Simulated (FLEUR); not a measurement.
# A series of single points on NbRu

System: NbRu (2 atoms in the cell).
Method: Kohn-Sham DFT of a periodic cell, PBEsol, all-electron, no spin polarisation (FLEUR MaX-R8.1 (later development tree)).

The 7 runs differ only in the geometry, by an even scaling of the cell at fixed fractional positions. The structure derives from an entry of the Crystallography Open Database.

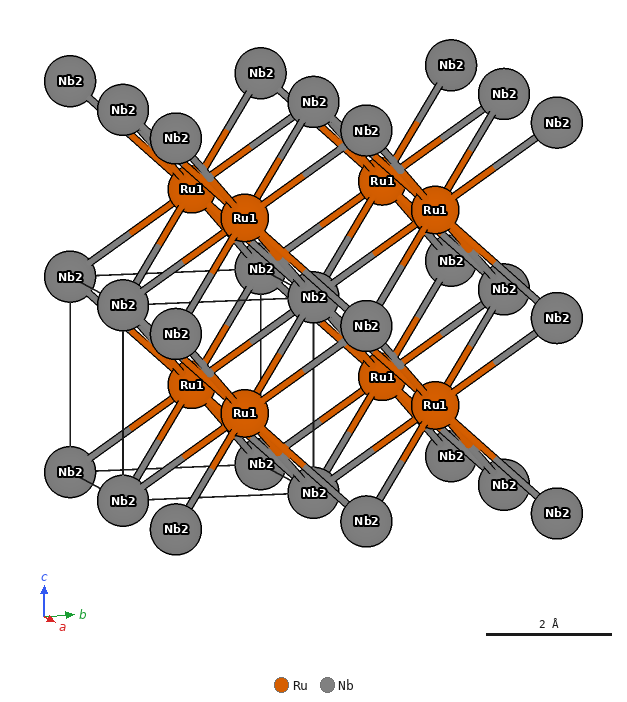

Figure 1. The structure of run 4 (ball-and-stick view of the cell of the calculation, repeated 2 × 2 × 2, seen slightly off an axis; atoms are numbered from 1 in the order of the input). An atom can appear more than once, as a periodic image.

### Input of run 4
```
<?xml version="1.0" encoding="UTF-8" standalone="no"?>
<fleurInput fleurInputVersion="0.39">
   <comment>
      NbRu                                                                                                
   </comment>
   <calculationSetup>
      <cutoffs Kmax="4.19" Gmax="13.0" GmaxXC="13.0" numbands="0"/>
      <scfLoop itmax="60" minDistance="0.00001" maxIterBroyd="15" imix="Anderson" alpha="0.05" precondParam="0.0" spinf="2.0" sdNocoIR="T"/>
      <coreElectrons ctail="T" frcor="F" kcrel="0" coretail_lmax="0"/>
      <xcFunctional name="PBEs" relativisticCorrections="F"/>
      <magnetism jspins="1"/>
      <soc l_soc="F" theta="0.0" phi="0.0" spav="F"/>
      <expertModes spex="0" secvar="F"/>
      <geometryOptimization l_f="T" forcealpha="1.0" forcemix="BFGS" epsdisp="0.0005" epsforce="0.0002"/>
      <ldaU l_linMix="F" mixParam="0.05" spinf="1.0"/>
   </calculationSetup>
   <cell>
      <bzIntegration valenceElectrons="29.0" mode="hist" fermiSmearingEnergy="0.00183747">
         <kPointListSelection listName="default-1"/>
         <!-- k-points included here -->
         <xi:include xmlns:xi="http://www.w3.org/2001/XInclude" href="kpts.xml"> </xi:include>
      </bzIntegration>
      <!-- symmetry operations included here -->
      <xi:include xmlns:xi="http://www.w3.org/2001/XInclude" href="sym.xml"> </xi:include>
      <bulkLattice scale="1.0">
         <bravaisMatrix>
            <row-1>    6.0168879807264002     0.0000000000000000     0.0000000000000000</row-1>
            <row-2>    0.0000000000000000     6.0168879807264002     0.0000000000000000</row-2>
            <row-3>    0.0000000000000000     0.0000000000000000     6.0168879807264002</row-3>
         </bravaisMatrix>
      </bulkLattice>
   </cell>
   <atomSpecies>
      <species name="Ruthenium (Ru)" element="Ru" atomicNumber="44">
         <mtSphere radius="2.34" gridPoints="797" logIncrement="0.016"/>
         <atomicCutoffs lmax="10" lnonsphr="10"/>
         <electronConfig flipSpins="F">
            <coreConfig>(1s1/2) (2s1/2) (2p1/2) (2p3/2) (3s1/2) (3p1/2) (3p3/2) (3d3/2) (3d5/2)</coreConfig>
            <valenceConfig>(4s1/2) (4p1/2) (4p3/2) (5s1/2) (4d3/2) (4d5/2)</valenceConfig>
            <stateOccupation state="(5s1/2)" spinUp="0.500000" spinDown="0.500000"/>
            <stateOccupation state="(4d3/2)" spinUp="1.400000" spinDown="1.400000"/>
            <stateOccupation state="(4d5/2)" spinUp="2.100000" spinDown="2.100000"/>
         </electronConfig>
         <energyParameters s="5" p="5" d="4" f="4"/>
         <lo type="SCLO" l="0" n="4" eDeriv="0"/>
         <lo type="SCLO" l="1" n="4" eDeriv="0"/>
         <lo type="SCLO" l="1" n="4" eDeriv="1"/>
         <lo type="SCLO" l="2" n="4" eDeriv="2"/>
         <lo type="SCLO" l="3" n="4" eDeriv="2"/>
      </species>
      <species name="Niobium (Nb)" element="Nb" atomicNumber="41">
         <mtSphere radius="2.34" gridPoints="797" logIncrement="0.016"/>
         <atomicCutoffs lmax="10" lnonsphr="10"/>
         <electronConfig flipSpins="F">
            <coreConfig>(1s1/2) (2s1/2) (2p1/2) (2p3/2) (3s1/2) (3p1/2) (3p3/2) (3d3/2) (3d5/2)</coreConfig>
            <valenceConfig>(4s1/2) (4p1/2) (4p3/2) (5s1/2) (4d3/2) (4d5/2)</valenceConfig>
            <stateOccupation state="(5s1/2)" spinUp="0.500000" spinDown="0.500000"/>
            <stateOccupation state="(4d3/2)" spinUp="0.800000" spinDown="0.800000"/>
            <stateOccupation state="(4d5/2)" spinUp="1.200000" spinDown="1.200000"/>
         </electronConfig>
         <energyParameters s="5" p="5" d="4" f="4"/>
         <lo type="SCLO" l="0" n="4" eDeriv="0"/>
         <lo type="SCLO" l="1" n="4" eDeriv="0"/>
         <lo type="SCLO" l="1" n="4" eDeriv="1"/>
         <lo type="SCLO" l="2" n="4" eDeriv="2"/>
         <lo type="SCLO" l="3" n="4" eDeriv="2"/>
      </species>
   </atomSpecies>
   <atomGroups>
      <atomGroup species="Ruthenium (Ru)">
         <relPos label="                   1">1.000/2.000 1.000/2.000 1.000/2.000</relPos>
         <force calculate="T" relaxXYZ="TTT"/>
      </atomGroup>
      <atomGroup species="Niobium (Nb)">
         <relPos label="                   2">.0000000000 .0000000000 .0000000000</relPos>
         <force calculate="T" relaxXYZ="TTT"/>
      </atomGroup>
   </atomGroups>
   <output dos="F" band="F" slice="F">
      <checks vchk="F" cdinf="F"/>
      <bandDOS minEnergy="-.5*Htr" maxEnergy="0.5*Htr" sigma="0.015" storeEVData="T"/>
      <vacuumDOS vacdos="F" integ="F" star="F" nstars="0" locx1="0.0" locy1="0.0" locx2="0.0" locy2="0.0" nstm="0" tworkf="0.0"/>
      <unfoldingBand unfoldBand="F" supercellX="1" supercellY="1" supercellZ="1"/>
      <plotting iplot="0" polar="F">
         <plot TwoD="T" vec1="  1.0  0.0  0.0" vec2="  0.0  1.0  0.0" vec3="  0.0  0.0  1.0" zero="  0.0  0.0  0.0" file="plot"/>
      </plotting>
      <chargeDensitySlicing numkpt="0" minEigenval="0.0" maxEigenval="0.0" nnne="0" pallst="F"/>
      <specialOutput eonly="F"/>
      <moessbauerParams electricFieldGradient="T" isomerShift="T" coreHyperfine="T" valenceHyperfine="T"/>
      <magneticCircularDichroism mcd="F" energyLo="-10.0" energyUp="0.0"/>
   </output>
  <!-- We include the file relax.xml here to enable relaxations (see documentation) -->
  <xi:include xmlns:xi="http://www.w3.org/2001/XInclude" href="relax.xml"> <xi:fallback/> </xi:include>
</fleurInput>
```

Command:
```bash
inpgen -f crystal.txt -profile fastHighL; fleur_MPI
```

Lattice vectors (Å) and fractional positions of run 4:
```
   3.184000    0.000000    0.000000
   0.000000    3.184000    0.000000
   0.000000    0.000000    3.184000
Ru  0.500000  0.500000  0.500000
Nb  0.000000  0.000000  0.000000
```

Run 5 has the same physical settings and fractional positions; its lattice vectors (Å) are:
```
   3.205087    0.000000    0.000000
   0.000000    3.205087    0.000000
   0.000000    0.000000    3.205087
```

### Results, with one run withheld

```tsv
run	volume per atom (Å³)	free energy per atom, from the lowest run given (meV)
1	15.171	5.00
2	15.494	0.00
3	15.817	5.69
4	16.139	20.55
5	16.462	?
6	16.785	75.16
7	17.108	112.95
```

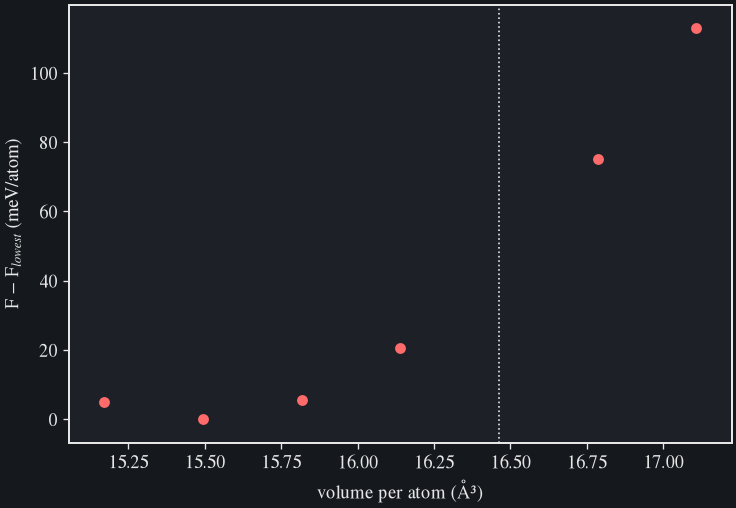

Figure 2. Free energy per atom of the runs given; the dotted line marks run 5.

Estimate the energy of run 5 from the others.

A cubic polynomial in V^(−2/3) (the Birch–Murnaghan form), fitted to the 6 runs given, misses them by at most 0.07 meV per atom. With x = V^(−2/3) − 0.15709 Å⁻², it reads F = 16.18 − 8232.7 x + 1.044e+06 x² + 1.1148e+06 x³ (meV per atom). At run 5 it gives 44.08 meV per atom, and the run itself gives 44.07. The fit has its minimum at 15.478 Å³ per atom, where V d²F/dV² gives 252 GPa: the bulk modulus at this level, since symmetry fixes the shape and the positions.

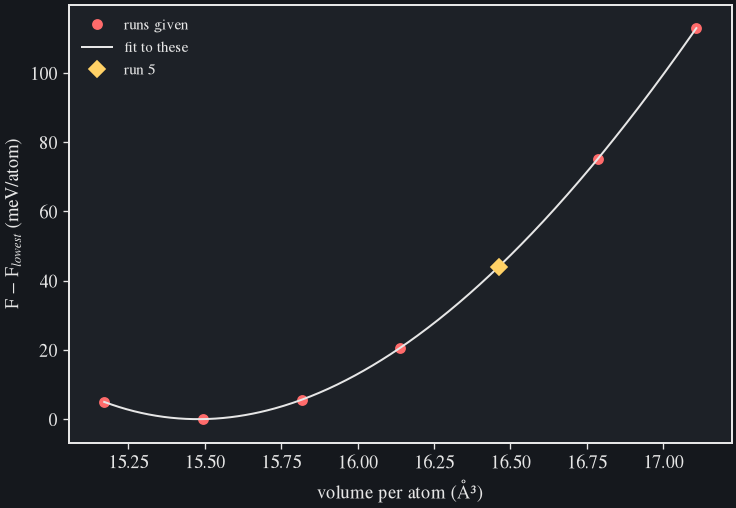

Figure 3. The fit and the withheld run.

### Output (run 5)
```
Welcome to FLEUR        (www.flapw.de)
      MaX-Release 8.1          (www.max-centre.eu)

 ========== k-point set info ==========
 Selected k-point list: default-1
 k-point list type: mesh
 8 x 8 x 8
 Number of k points: 35

 ------------Calculation Setup---------------------------
 Number of MPI-tasks      :            1
 Number of PE/node        :            1
 Number of OMP-threads    :            1
 Most efficient MPI parallelization for:
           1           5           7          35
 Additional eigenvalue parallelization possible
 Number of basis functions:          360
 Approximate size of matrices (H+S) per k-point:         0.002 GB
 --------------------------------------------------------

 Iteration:     1   Distance:      15.52206784 me/bohr^3

 Iteration:     2   Distance:      14.33075099 me/bohr^3

 Iteration:     3   Distance:       8.33585594 me/bohr^3

 Iteration:     4   Distance:       5.07245501 me/bohr^3

 Iteration:     5   Distance:       5.26892423 me/bohr^3

 Iteration:     6   Distance:       1.19005174 me/bohr^3

 Iteration:     7   Distance:       1.13771398 me/bohr^3

 Iteration:     8   Distance:       0.64818065 me/bohr^3

 Iteration:     9   Distance:       0.28692105 me/bohr^3

 Iteration:    10   Distance:       0.06666097 me/bohr^3

 Iteration:    11   Distance:       0.03008741 me/bohr^3

 Iteration:    12   Distance:       0.00461588 me/bohr^3

 Iteration:    13   Distance:       0.00118588 me/bohr^3

 Iteration:    14   Distance:       0.00028615 me/bohr^3

 Iteration:    15   Distance:       0.00022667 me/bohr^3

 Iteration:    16   Distance:       0.00020684 me/bohr^3

 Iteration:    17   Distance:       0.00015288 me/bohr^3

 Iteration:    18   Distance:       0.00006512 me/bohr^3

 Iteration:    19   Distance:       0.00001306 me/bohr^3

 Iteration:    20   Distance:       0.00000123 me/bohr^3

 ********************************************************************
 Run finished successfully
 Stop message:
   all done
 ********************************************************************
```

Wall times with 2 atoms in the input: PBEsol equation of state (6 runs), 44 to 55 s each; PBEsol single point, 93 s. They ran on one thread of Intel Xeon at 2.7 GHz. This isn't a like-for-like benchmark. The hosts were shared, so the times are rough.
